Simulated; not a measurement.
# SnO2 (P4_2/mnm): V_O-V_Sn, q = −3

Wanted: the geometry of V_O-V_Sn at charge −3 in SnO2 (P4_2/mnm), and the states that it brings. We take a cell of 72 host atoms with 1 O and 1 Sn taken out.

Calculated with an electronic-structure code; plane-wave PAW DFT, r2SCAN; relaxation and single points of a defect supercell at fixed charge in a uniform background.

### 1. The starting structure

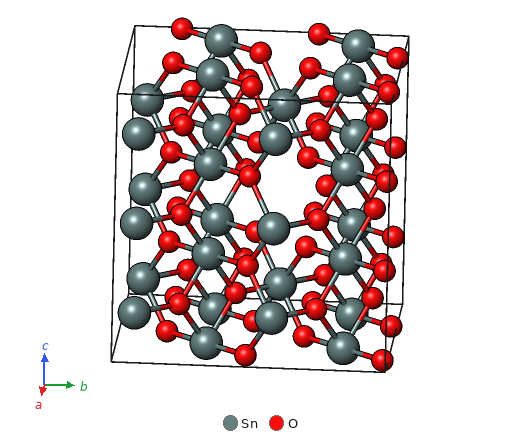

Start, viewed slightly off an axis; tin teal, oxygen red. Some periodic images of atoms are drawn too.

The cell holds 70 atoms: 23 Sn and 47 O. Its edges and angles: a = 9.516 Å, b = 9.516 Å, c = 9.602 Å, α = 90.0°, β = 90.0°, γ = 90.0°. It derives from SnO2 (space group P4_2/mnm). Nearest the centre at fractional (0.326, 0.674, 0.500): O28 at 2.31 Å, O27 at 2.31 Å, O34 at 2.31 Å, O33 at 2.31 Å, Sn60 at 2.83 Å, Sn66 at 2.83 Å, O26 at 3.09 Å, O22 at 3.36 Å. The cell carries charge −3.

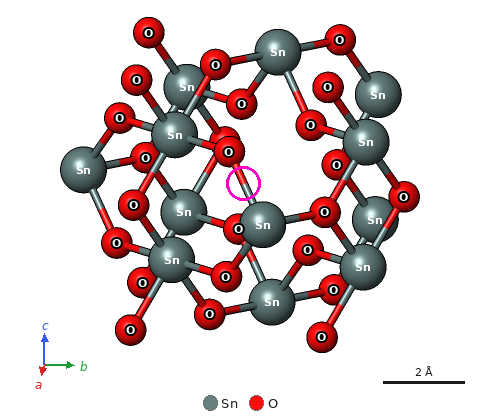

The atoms within 5 Å of the centre. A ring marks the centre wherever it is empty.

As a file:

```xyz
70
Lattice="9.5155 0.0000 0.0000 0.0000 9.5155 0.0000 0.0000 0.0000 9.6020" Properties=species:S:1:pos:R:3 pbc="T T T"
Sn    2.3789    2.3789    1.6003
Sn    0.0000    0.0000    0.0000
O     0.9233    3.8345    1.6003
O     3.8345    0.9233    1.6003
O     1.4556    1.4556    0.0000
O     3.3022    3.3022    0.0000
Sn    2.3789    2.3789    4.8010
Sn    0.0000    0.0000    3.2007
O     0.9233    3.8345    4.8010
O     3.8345    0.9233    4.8010
O     1.4556    1.4556    3.2007
O     3.3022    3.3022    3.2007
Sn    2.3789    2.3789    8.0017
Sn    0.0000    0.0000    6.4014
O     0.9233    3.8345    8.0017
O     3.8345    0.9233    8.0017
O     1.4556    1.4556    6.4014
O     3.3022    3.3022    6.4014
Sn    2.3789    7.1366    1.6003
Sn    0.0000    4.7578    0.0000
O     0.9233    8.5922    1.6003
O     3.8345    5.6810    1.6003
O     1.4556    6.2134    0.0000
O     3.3022    8.0599    0.0000
Sn    0.0000    4.7578    3.2007
O     0.9233    8.5922    4.8010
O     1.4556    6.2134    3.2007
O     3.3022    8.0599    3.2007
Sn    2.3789    7.1366    8.0017
Sn    0.0000    4.7578    6.4014
O     0.9233    8.5922    8.0017
O     3.8345    5.6810    8.0017
O     1.4556    6.2134    6.4014
O     3.3022    8.0599    6.4014
Sn    7.1366    2.3789    1.6003
Sn    4.7578    0.0000    0.0000
O     5.6810    3.8345    1.6003
O     8.5922    0.9233    1.6003
O     6.2134    1.4556    0.0000
O     8.0599    3.3022    0.0000
Sn    7.1366    2.3789    4.8010
Sn    4.7578    0.0000    3.2007
O     5.6810    3.8345    4.8010
O     8.5922    0.9233    4.8010
O     6.2134    1.4556    3.2007
O     8.0599    3.3022    3.2007
Sn    7.1366    2.3789    8.0017
Sn    4.7578    0.0000    6.4014
O     5.6810    3.8345    8.0017
O     8.5922    0.9233    8.0017
O     6.2134    1.4556    6.4014
O     8.0599    3.3022    6.4014
Sn    7.1366    7.1366    1.6003
Sn    4.7578    4.7578    0.0000
O     5.6810    8.5922    1.6003
O     8.5922    5.6810    1.6003
O     6.2134    6.2134    0.0000
O     8.0599    8.0599    0.0000
Sn    7.1366    7.1366    4.8010
Sn    4.7578    4.7578    3.2007
O     5.6810    8.5922    4.8010
O     8.5922    5.6810    4.8010
O     6.2134    6.2134    3.2007
O     8.0599    8.0599    3.2007
Sn    7.1366    7.1366    8.0017
Sn    4.7578    4.7578    6.4014
O     5.6810    8.5922    8.0017
O     8.5922    5.6810    8.0017
O     6.2134    6.2134    6.4014
O     8.0599    8.0599    6.4014
```

The host's dielectric constants go in as inputs: (4.60, 4.60, 4.91) for the electrons alone, (13.48, 13.48, 10.42) with the ions, from a response run on this crystal (DFPT, PBEsol) at that run's own cell.

The cell's shortest repeat is 9.5 Å.

Spin is on, and the cell's moment is fixed at 1 μB.

### 2. Relaxing the atoms, r2SCAN

Each atom starts 0.05 Å or so off its site in a random direction: a symmetric start keeps its symmetry, and would miss off-centre moves and Jahn–Teller distortions. Forces are taken at one point at (¼, ¼, ¼). The cell holds 3 electrons more than the neutral one, with a uniform background that keeps it neutral on the whole. The electron count is odd, so at least one spin is unpaired; this run locks the moment at 1 μB.

Contents of qm3_M1.relax/input.yaml:

```yaml
crystal:
  lattice:
    - [4.75775154, 0.0, 0.0]
    - [0.0, 4.75775154, 0.0]
    - [0.0, 0.0, 3.20068146]
  atoms:
    - { symbol: Sn, position: [0.5, 0.5, 0.5] }
    - { symbol: Sn, position: [0.0, 0.0, 0.0] }
    - { symbol: O, position: [0.19405723, 0.80594277, 0.5] }
    - { symbol: O, position: [0.80594277, 0.19405723, 0.5] }
    - { symbol: O, position: [0.30594277, 0.30594277, 0.0] }
    - { symbol: O, position: [0.69405723, 0.69405723, 0.0] }
  supercell: [2, 2, 3]
  defects: [{ vacancy: 27 }, { vacancy: 24 }]
total_charge: -3
basis:
  ecutwfc: 500
  xc_grid: 2
hamiltonian:
  xc: r2scan
  pseudopotentials: { kind: paw, paw: { folder: soft_1 } }
kpoints:
  mp_grid: { grid: [1, 1, 1], shift: [0.25, 0.25, 0.25] }
magnetization:
  spin_polarized: true
  initial_magnetization: 1
  spin_locking: { lock_magnetization: hard }
scf:
  occupations: { method: fixed }
  max_iter: 100
output:
  forces: true
  charged_corrections:
    epsilon: [4.6, 4.6, 4.91]
    static_epsilon: [13.48, 13.48, 10.42]
    defect_position: [0.326486, 0.673514, 0.5]
relax:
  f_tol: 0.02
  max_steps: 80
  random_displacement: { amplitude: 0.05, seed: 4219 }
checkpoint:
  write: "../qm3_M1.relax.run"
  compress: false
  write_wavefunctions: true
  write_every: 100000
```

Run with:

```console
> dft run input.yaml --threads 4 --pin off --max-ram 15073MiB --backend cpu --events-out ev --progress --plain --runs-dir out
```

Numbers of over 12 decimals in the logs are rounded to 6 here.

Output:

```text
[... repeated set-up lines and file paths are left out, and long positions are rounded to six places ...]
Warning: This run holds its total moment fixed (magnetization.spin_locking.lock_magnetization: hard) and mixes its density by anderson or broyden (scf.mixing.algorithm, typed or taken by auto). [...]
Engine: dft, aarch64-unknown-linux-gnu
Pseudopotentials: kind: paw
Pseudopotential: Sn, paw, valence charge 14, recommended cutoff 500 eV (meta_gga), soft_1/Sn.paw
Pseudopotential: O, paw, valence charge 6, recommended cutoff 500 eV (meta_gga), soft_1/O.paw
Functional definition: r2SCAN
  parameter k0 = 0.174
  parameter k1 = 0.065
  parameter a1 = 4.9479
  exchange = r2scan_x(k0 = k0, k1 = k1, a1 = a1)
  correlation = r2scan_c
Crystal: 70 atoms, lattice volume = 869.415 Å³
Basis set: ecut = 500 eV, 22119 PW (Γ), exchange–correlation on 144×144×144 points (8 copies of the dense FFT grid, shifted against one another)
Bands: 374, of which v1, the nominal top of the filled ones, is band 304 counted from 1 (303 counted from 0)
Symmetry: 1 space group operations
k-points: 1
Non-local potential: Sn, projectors of the file, l = 0: 2, l = 1: 2, l = 2: 2, l = 3: 1
Non-local potential: O, projectors of the file, l = 0: 2, l = 1: 2, l = 2: 1
PAW form: soft (Blöchl's): semilocal exchange-correlation on the pseudo side does not see the compensation charge
PAW frozen core: Sn, regenerated for the run's functional (the file was generated under x = pbe(κ = 0.804, μ = 0.219515), c = pbe(β = 0.066725))
PAW frozen core: O, regenerated for the run's functional (the file was generated under x = pbe(κ = 0.804, μ = 0.219515), c = pbe(β = 0.066725))
PAW one-centre angular grid: Sn, 590 points (default); XC on 160 Gauss nodes
PAW one-centre angular grid: O, 302 points (default); XC on 160 Gauss nodes
Initial density: superposition of atomic densities (chi_scale 0.1, normalization cell, long waves kept (reshape's long-wave potential 0.35 eV rms))
Starting moments: Σ|m| = 1 μB on 70 of 70 sites
Initial wavefunctions: pseudopotential atomic-orbital guess
Functional: x = r2scan, c = r2scan; τ floored in thin density (d = 2e-4 eV/Å³)
SCF iter   1: F=—  HF=-165580.006476 eV  |F-HF|=—  |Δ(HF+E_count)|=         —  Δρ=3.76e-2 (↑3.68e-2 ↓3.76e-2)  dr2=4.06e1  dr2_τ=1.43e0  dr2_m=5.99e-2  M=1.000 μB ∫|m|=1.033 μB  β_m=1.20  ethr=3.10e-3  ⟨swp⟩=4.0  Hψ=2400  notcnv=0  defer=136
preconditioner: auto → Resta (q_TF=auto, 2.570 Å⁻¹)  ε∞=3.2  [insulator: Δε(μ)=0.734 eV  Ē_g=20.740 eV  n_scr=250 (ndim 8)  ℏωp=31.0 eV  f_vac=0.011  ε∞_Penn≈3.2]
spin=Collinear: Resta preconditioning applied to the charge; magnetization (m = ρ↑ − ρ↓) channel mixes plain (no charge-response kernel on spin).
SCF iter   2: F=—  HF=-165578.985921 eV  |F-HF|=—  |Δ(HF+E_count)|=    1.02e0  Δρ=2.49e-2 (↑2.49e-2 ↓2.47e-2)  dr2=1.55e1  dr2_τ=1.21e-1  dr2_m=1.27e-3  M=1.000 μB ∫|m|=1.121 μB  β_m=1.20  ethr=3.10e-3  ⟨swp⟩=3.0  Hψ=1194  notcnv=0  defer=134  κ⁻¹=1.0e0(r=1)
SCF iter   3: F=—  HF=-165579.999733 eV  |F-HF|=—  |Δ(HF+E_count)|=    1.01e0  Δρ=1.33e-2 (↑1.31e-2 ↓1.33e-2)  dr2=3.00e0  dr2_τ=4.56e-2  dr2_m=2.02e-3  M=1.000 μB ∫|m|=1.161 μB  β_m=1.20  ethr=2.56e-3  ⟨swp⟩=3.0  Hψ=1113  notcnv=0  defer=137  κ⁻¹=9.2e-2(r=2)
SCF iter   4: F=—  HF=-165580.444395 eV  |F-HF|=—  |Δ(HF+E_count)|=   4.45e-1  Δρ=6.15e-3 (↑6.15e-3 ↓6.12e-3)  dr2=5.61e-1  dr2_τ=1.44e-2  dr2_m=6.07e-4  M=1.000 μB ∫|m|=1.153 μB  β_m=1.20  ethr=4.94e-4  ⟨swp⟩=2.0  Hψ=816  notcnv=0  defer=137  κ⁻¹=2.0e-2(r=3)
SCF iter   5: F=—  HF=-165580.555903 eV  |F-HF|=—  |Δ(HF+E_count)|=   1.12e-1  Δρ=1.74e-3 (↑1.74e-3 ↓1.72e-3)  dr2=5.23e-2  dr2_τ=1.64e-3  dr2_m=1.46e-4  M=1.000 μB ∫|m|=1.148 μB  β_m=1.20  ethr=9.24e-5  ⟨swp⟩=3.0  Hψ=1038  notcnv=0  defer=137  κ⁻¹=3.2e-3(r=4)
SCF iter   6: F=—  HF=-165580.579553 eV  |F-HF|=—  |Δ(HF+E_count)|=   2.37e-2  Δρ=8.23e-4 (↑7.84e-4 ↓8.23e-4)  dr2=1.10e-2  dr2_τ=2.78e-4  dr2_m=6.89e-5  M=1.000 μB ∫|m|=1.153 μB  β_m=1.20  ethr=8.62e-6  ⟨swp⟩=3.0  Hψ=1061  notcnv=0  defer=137  κ⁻¹=3.0e-4(r=5)
SCF iter   7: F=—  HF=-165580.585232 eV  |F-HF|=—  |Δ(HF+E_count)|=   5.68e-3  Δρ=4.45e-4 (↑4.45e-4 ↓4.31e-4)  dr2=3.11e-3  dr2_τ=9.19e-5  dr2_m=4.78e-5  M=1.000 μB ∫|m|=1.153 μB  β_m=1.20  ethr=1.82e-6  ⟨swp⟩=2.5  Hψ=1069  notcnv=0  defer=137  κ⁻¹=1.5e-4(r=6)
SCF iter   8: F=—  HF=-165580.588762 eV  |F-HF|=—  |Δ(HF+E_count)|=   3.53e-3  Δρ=1.50e-4 (↑1.47e-4 ↓1.50e-4)  dr2=4.21e-4  dr2_τ=9.65e-6  dr2_m=4.85e-6  M=1.000 μB ∫|m|=1.154 μB  β_m=1.20  ethr=5.12e-7  ⟨swp⟩=2.0  Hψ=1289  notcnv=0  defer=137  κ⁻¹=2.4e-5(r=7)
SCF iter   9: F=—  HF=-165580.588901 eV  |F-HF|=—  |Δ(HF+E_count)|=   1.39e-4  Δρ=7.78e-5 (↑7.63e-5 ↓7.78e-5)  dr2=1.45e-4  dr2_τ=2.02e-6  dr2_m=6.29e-7  M=1.000 μB ∫|m|=1.154 μB  β_m=1.20  ethr=6.93e-8  ⟨swp⟩=2.5  Hψ=958  notcnv=0  defer=137  κ⁻¹=3.7e-6(r=8)
SCF iter  10: F=—  HF=-165580.588939 eV  |F-HF|=—  |Δ(HF+E_count)|=   3.83e-5  Δρ=2.80e-5 (↑2.59e-5 ↓2.80e-5)  dr2=2.40e-5  dr2_τ=4.20e-7  dr2_m=4.82e-7  M=1.000 μB ∫|m|=1.154 μB  β_m=1.20  ethr=2.39e-8  ⟨swp⟩=2.0  Hψ=1225  notcnv=0  defer=137  κ⁻¹=2.7e-6(r=8)
SCF iter  11: F=-165580.588951 eV  HF=-165580.588950 eV  |F-HF|=6.49e-7  |Δ(HF+E_count)|=   1.09e-5  Δρ=1.42e-5 (↑1.42e-5 ↓1.42e-5)  dr2=5.07e-6  dr2_τ=1.07e-7  dr2_m=2.06e-8  M=1.000 μB ∫|m|=1.154 μB  ethr=1.65e-9  ⟨swp⟩=4.0  Hψ=1991  notcnv=0
SCF 1 converged in 11 iterations: F = -165580.588951 eV  dr2 = 5.07e-6
  greatest PAW one-centre occupation: 0.996 electrons in one spin orbital (limit 2), on the Sn atom at site 1 (counted from 0), in its partial waves of l = 2
relax step   1: F+E_penalty+E_count = -165580.58895093 eV  Δ(F+E_penalty+E_count) = +0.000e0 eV  max|allowed force component| = 5.860e0 eV/Å  Δτ_max = 0.0000 Å  (11 SCF iters, dr2 threshold 1.00e-5 eV, accepted)
[... the SCF cycles and remarks between the steps are left out from here to the last step ...]
relax step   2: F+E_penalty+E_count = -165584.46291847 eV  Δ(F+E_penalty+E_count) = -3.874e0 eV  max|allowed force component| = 9.959e-1 eV/Å  Δτ_max = 0.1948 Å  (8 SCF iters, dr2 threshold 1.00e-4 eV, accepted)
relax step   3: F+E_penalty+E_count = -165584.90957853 eV  Δ(F+E_penalty+E_count) = -4.467e-1 eV  max|allowed force component| = 3.546e-1 eV/Å  Δτ_max = 0.1084 Å  (7 SCF iters, dr2 threshold 6.20e-5 eV, accepted)
relax step   4: F+E_penalty+E_count = -165584.95017953 eV  Δ(F+E_penalty+E_count) = -4.060e-2 eV  max|allowed force component| = 3.135e-2 eV/Å  Δτ_max = 0.0377 Å  (7 SCF iters, dr2 threshold 7.86e-6 eV, accepted)
SCF iter   1: F=—  HF=-165584.946509 eV  |F-HF|=—  |Δ(HF+E_count)|=         —  Δρ=4.54e-4 (↑4.45e-4 ↓4.54e-4)  dr2=2.89e-3  dr2_τ=9.34e-3  dr2_m=1.63e-5  M=1.000 μB ∫|m|=1.104 μB  β_m=1.20  ethr=5.04e-6  ⟨swp⟩=5.0  Hψ=1624  notcnv=0  defer=137
SCF iter   2: F=—  HF=-165584.949912 eV  |F-HF|=—  |Δ(HF+E_count)|=   3.40e-3  Δρ=2.95e-4 (↑2.95e-4 ↓2.95e-4)  dr2=1.20e-3  dr2_τ=2.25e-5  dr2_m=4.13e-7  M=1.000 μB ∫|m|=1.104 μB  β_m=1.20  ethr=4.76e-7  ⟨swp⟩=2.5  Hψ=1424  notcnv=0  defer=137  κ⁻¹=1.0e0(r=1)
SCF iter   3: F=—  HF=-165584.949981 eV  |F-HF|=—  |Δ(HF+E_count)|=   6.84e-5  Δρ=1.76e-4 (↑1.76e-4 ↓1.76e-4)  dr2=4.46e-4  dr2_τ=1.01e-5  dr2_m=6.61e-8  M=1.000 μB ∫|m|=1.105 μB  β_m=1.20  ethr=1.98e-7  ⟨swp⟩=2.0  Hψ=911  notcnv=0  defer=131  κ⁻¹=2.1e-2(r=2)
SCF iter   4: F=—  HF=-165584.950138 eV  |F-HF|=—  |Δ(HF+E_count)|=   1.57e-4  Δρ=4.88e-5 (↑4.67e-5 ↓4.88e-5)  dr2=6.34e-5  dr2_τ=6.35e-7  dr2_m=5.24e-8  M=1.000 μB ∫|m|=1.105 μB  β_m=1.20  ethr=7.35e-8  ⟨swp⟩=2.0  Hψ=1225  notcnv=0  defer=130  κ⁻¹=7.5e-4(r=3)
SCF iter   5: F=—  HF=-165584.951235 eV  |F-HF|=—  |Δ(HF+E_count)|=   1.10e-3  Δρ=2.36e-5 (↑2.36e-5 ↓2.17e-5)  dr2=1.64e-5  dr2_τ=1.54e-7  dr2_m=4.62e-8  M=1.000 μB ∫|m|=1.105 μB  β_m=1.20  ethr=1.05e-8  ⟨swp⟩=2.0  Hψ=905  notcnv=0  defer=130  κ⁻¹=3.4e-4(r=4)
SCF iter   6: F=—  HF=-165584.951237 eV  |F-HF|=—  |Δ(HF+E_count)|=   1.87e-6  Δρ=7.12e-6 (↑6.74e-6 ↓7.12e-6)  dr2=1.05e-6  dr2_τ=2.44e-8  dr2_m=1.77e-8  M=1.000 μB ∫|m|=1.105 μB  β_m=1.20  ethr=2.69e-9  ⟨swp⟩=2.0  Hψ=1225  notcnv=0  defer=130  κ⁻¹=1.2e-4(r=5)
SCF iter   7: F=—  HF=-165584.951237 eV  |F-HF|=—  |Δ(HF+E_count)|=   5.52e-7  Δρ=4.37e-6 (↑4.37e-6 ↓4.34e-6)  dr2=2.85e-7  dr2_τ=8.24e-9  dr2_m=1.16e-9  M=1.000 μB ∫|m|=1.105 μB  β_m=1.20  ethr=1.73e-10  ⟨swp⟩=2.0  Hψ=1197  notcnv=0  defer=130  κ⁻¹=1.0e-5(r=6)
SCF iter   8: F=—  HF=-165584.951238 eV  |F-HF|=—  |Δ(HF+E_count)|=   4.56e-7  Δρ=2.75e-6 (↑2.74e-6 ↓2.75e-6)  dr2=1.12e-7  dr2_τ=2.77e-9  dr2_m=5.96e-10  M=1.000 μB ∫|m|=1.105 μB  β_m=1.20  ethr=1.65e-11  ⟨swp⟩=3.5  Hψ=1971  notcnv=0  κ⁻¹=3.5e-6(r=7)
SCF iter   9: F=-165584.951238 eV  HF=-165584.951238 eV  |F-HF|=3.20e-10  |Δ(HF+E_count)|=   2.25e-7  Δρ=6.89e-7 (↑6.89e-7 ↓6.79e-7)  dr2=1.11e-8  dr2_τ=1.62e-10  dr2_m=1.12e-10  M=1.000 μB ∫|m|=1.105 μB  ethr=1.65e-11  ⟨swp⟩=4.0  Hψ=2134  notcnv=0
SCF 5 converged in 9 iterations: F = -165584.951238 eV  dr2 = 1.11e-8
relax step   5: F+E_penalty+E_count = -165584.95123785 eV  Δ(F+E_penalty+E_count) = -1.058e-3 eV  max|allowed force component| = 1.417e-2 eV/Å  Δτ_max = 0.0129 Å  (9 SCF iters, accepted)
NSCF: frozen V_eff on 1 k-points
the band table was solved once a step of the walk had ended and its energy, with any forces and stress, was formed, with the checks that follow a solve (3297 applications of the Hamiltonian). They found nothing against the state; [...]
iter 1 solved again at ethr=1.88e-12 eV; its pass at ethr=3.10e-3 eV (dr2=1.14e-8 eV) is discarded
SCF iter   1: F=—  HF=-165584.951238 eV  |F-HF|=—  |Δ(HF+E_count)|=         —  Δρ=6.88e-7 (↑6.88e-7 ↓6.78e-7)  dr2=1.11e-8  dr2_τ=1.61e-10  dr2_m=1.12e-10  M=1.000 μB ∫|m|=1.105 μB  β_m=1.20  ethr=1.88e-12  ⟨swp⟩=3.0  Hψ=2767  notcnv=0
SCF iter   2: F=-165584.951238 eV  HF=-165584.951238 eV  |F-HF|=1.98e-9  |Δ(HF+E_count)|=  3.49e-10  Δρ=4.92e-7 (↑4.89e-7 ↓4.92e-7)  dr2=5.87e-9  dr2_τ=8.18e-11  dr2_m=5.96e-12  M=1.000 μB ∫|m|=1.105 μB  ethr=1.82e-12  ⟨swp⟩=2.5  Hψ=1365  notcnv=0
SCF 6 converged in 2 iterations: F = -165584.951238 eV  dr2 = 5.87e-9
NSCF: frozen V_eff on 1 k-points
the band table was solved once a step of the walk had ended and its energy, with any forces and stress, was formed, with the checks that follow a solve (2419 applications of the Hamiltonian). They found nothing against the state; [...]
SCF converged after 2 iterations
Stability not checked: this state was not tested for a lower state beside it, because the mixer in use, unlike msr1, does not test its closes by its own steps (another_mixer; see scf.mixing.algorithm and scf.lower_state_search)
Magnetization: 1.0000 μB (304.0000 up, 303.0000 down)
Absolute magnetization: 1.1137 μB (∫|ρ↑−ρ↓|, with the PAW one-centre terms)
Spin contamination: 0.0034 ħ² per cell (⟨S²⟩ above its minimum at these occupations)
Per-site moments (μB) at R_I (Å): [(0.00198782, 0.840684), (0.00029013, 0.843027), (0.00158501, 0.840684), [... 67 left out ...]
Free energy (F): -165584.951238 eV
Harris-Foulkes:  -165584.951238 eV  (|F-HF|=1.98e-9)
Internal energy: -165584.951238 eV  (E = F + TS)
E sigma→0 (E₀):  -165584.951238 eV
Fermi energy:    9.821808 (↑ 9.821808, ↓ 8.864675) eV
--- Per-component energies (eV) ---
  E_band       = -2165.653423
  E_kinetic    = 11953.891198
  E_local      = -39740.418586  (includes V_loc(G=0)·N_el)
  E_nonlocal   = 5787.651360
  E_hartree    = 18067.068315
  E_xc         = -5997.279018
  E_vxc        = -6766.633830  (∫ρ·V_xc dr)
  E_paw        = -108956.359116  (= ΣΔE_a)
  E_vpaw       = -9960.137673  (= ΣTr[D̂ρ^β])
  E_aug_tail   = 0.014569  (compensation charges beyond the density's cutoff)
  E_vtau       = 425.840451  (kinetic-family band-sum trace: ∫τ·v_τ [+ j·A + Jᵃ·Aᵃ] dr)
  E_ewald      = -46714.931115
  E_core_change = 15.411155  (= ΣΔE_core)
  E_smearing   = -0.000000  (= −TS)
  E_closure    = -0.000000  (closes the sum)
  E_deformation_potential = -51.108261  (in the stress; not in F)
  Σ components = -165584.951238   (vs F -165584.951238, Δ=0.00e0)
--- Forces (eV/Å), atoms counted from 1 ---
  atom   1  Sn     0.00660620     0.00244023    -0.00359597
  atom   2  Sn    -0.00142167     0.00201856    -0.00221849
  [... 19 atoms left out ...]
  atom  22  O     -0.00501306     0.00556994     0.00125860
  [... 3 atoms left out ...]
  atom  26  O     -0.00406196     0.00342166    -0.00107243
  atom  27  O      0.00850960     0.00635009     0.00154340
  atom  28  O     -0.00565057    -0.00811218     0.00135299
  atom  29  Sn    -0.00125629     0.00110006     0.00146650
  [... 2 atoms left out ...]
  atom  32  O     -0.00445855     0.00479337    -0.00442420
  atom  33  O      0.00366675    -0.00229630     0.00066071
  atom  34  O      0.00236932    -0.00250250     0.00152925
  [... 25 atoms left out ...]
  atom  60  Sn     0.00303706    -0.00390822    -0.01337254
  [... 5 atoms left out ...]
  atom  66  Sn     0.00410249    -0.00317680     0.01418069
  [... 4 atoms left out ...]
  max |Σ_I F_I| component: 9.59e-4 eV/Å
--- Charged-cell corrections in eV (Makov–Payne, q = -3.000 e, ε = [13.480, 13.480, 10.420]) ---
  F (periodic)     = -165584.951238  (uncorrected; the corrections below are reported, never added to it)
  E_corr1          = +1.546915  (monopole, q²α_M/2ε̄L, of the cell on which ε is isotropic)
  F Makov-Payne    = -165583.404323  (F + E_corr1; no measured alignment; for a localised charge, not one spread in a band: unchecked)
  no potential alignment in this run, which stands beside a crystal: run the host's input off dft write-host-input, and read the two finished runs by dft place-levels (neither reads a slab, a wire or a sheet, whose cell leaves a vacuum)
--- Band table (eV) ---
  k-point 0 ↑: bands = ["-13.5359", "-13.5098", "-13.4668", "-13.4571", [... 366 left out ...] "20.2153", "20.3038", "20.3780", "20.4006"]
  k-point 0 ↓: bands = ["-13.5050", "-13.4967", "-13.4593", "-13.4386", [... 366 left out ...] "20.2277", "20.3141", "20.3929", "20.4321"]
--- Relaxed structure (5 steps of the walk, 5 accepted, 0 SCFs on fresh bases) ---
  F+E_penalty+E_count = -165584.95123785 eV   max|allowed force component| = 1.417e-2 eV/Å
  atoms:
    - { symbol: Sn, position: [0.249126, 0.250405, 0.166494] }
    - { symbol: Sn, position: [0.001194, -0.001096, 0.000457] }
    [... 19 atoms left out ...]
    - { symbol: O, position: [0.406085, 0.594206, 0.163514] }
    [... 3 atoms left out ...]
    - { symbol: O, position: [0.093217, 0.906934, 0.500508] }
    - { symbol: O, position: [0.155321, 0.639147, 0.321378] }
    - { symbol: O, position: [0.361357, 0.844377, 0.321471] }
    - { symbol: Sn, position: [0.250449, 0.749601, 0.824868] }
    [... 2 atoms left out ...]
    - { symbol: O, position: [0.405819, 0.594009, 0.837386] }
    - { symbol: O, position: [0.155714, 0.638921, 0.679259] }
    - { symbol: O, position: [0.360840, 0.844675, 0.679330] }
    [... 25 atoms left out ...]
    - { symbol: Sn, position: [0.497889, 0.502125, 0.331890] }
    [... 5 atoms left out ...]
    - { symbol: Sn, position: [0.497889, 0.502299, 0.668928] }
    [... 4 atoms left out ...]
```

The job ended after 4.7 min (4 threads of Arm Neoverse V2, shared host; peak memory 4.7 GiB).

[end of part 1 of 2]

[Logs are printed without paths, hosts, clocks, repeated set-up lines and the standing remarks that a program may print on its own settings, such as how far it seeks lower states.]

[Hosts, paths, dates, database ids (printed as entryN), source tags and the programs' standing remarks are cut or masked in the printed files.]

[A defect's name tells the site on which it was built; relaxed atoms can leave that site.]

[For some hosts the program warned that the k-mesh of the response run may be too coarse for force constants and the static dielectric constant; such warnings are not shown here.]
